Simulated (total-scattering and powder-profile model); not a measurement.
# When intensities mislead: texture in K₂SO₃

K₂SO₃ in the trigonal space group P3̄m1, a = 6.036 Å and c = 7.117 Å (computed by DFT). The lines were simulated for Cu Kα₁ radiation, once for crystallites that point in all directions alike and once for a sample with a preferred orientation. Lines that stand closer than their width are drawn as one, and each pattern is scaled to its own strongest.

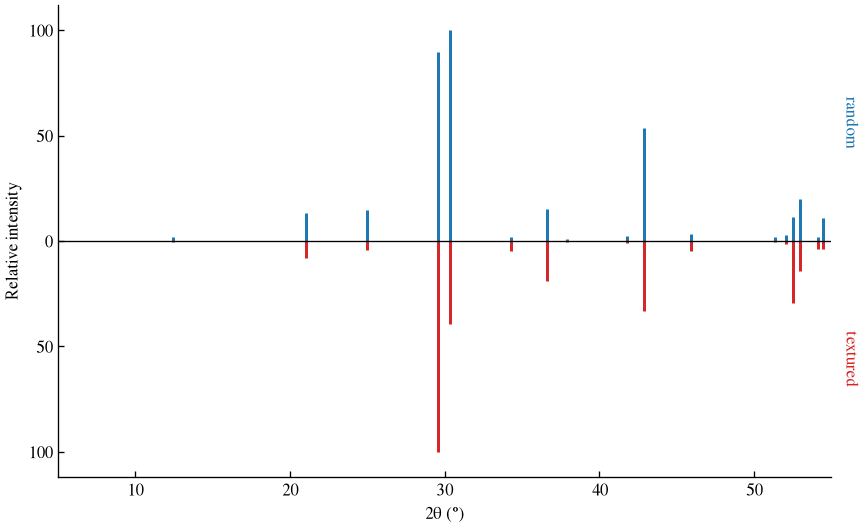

The clearest sign is the peak at 30.4°, (012): 100 % of the strongest in the random powder, 39 % in the textured one. The texture follows the March–Dollase function with parameter 0.5, under 1: crystallites lie mostly with (010) planes parallel to the sample's surface, as plates do, and reflections of planes near to them gain. Whether K₂SO₃ takes this structure at room conditions isn't tested here.
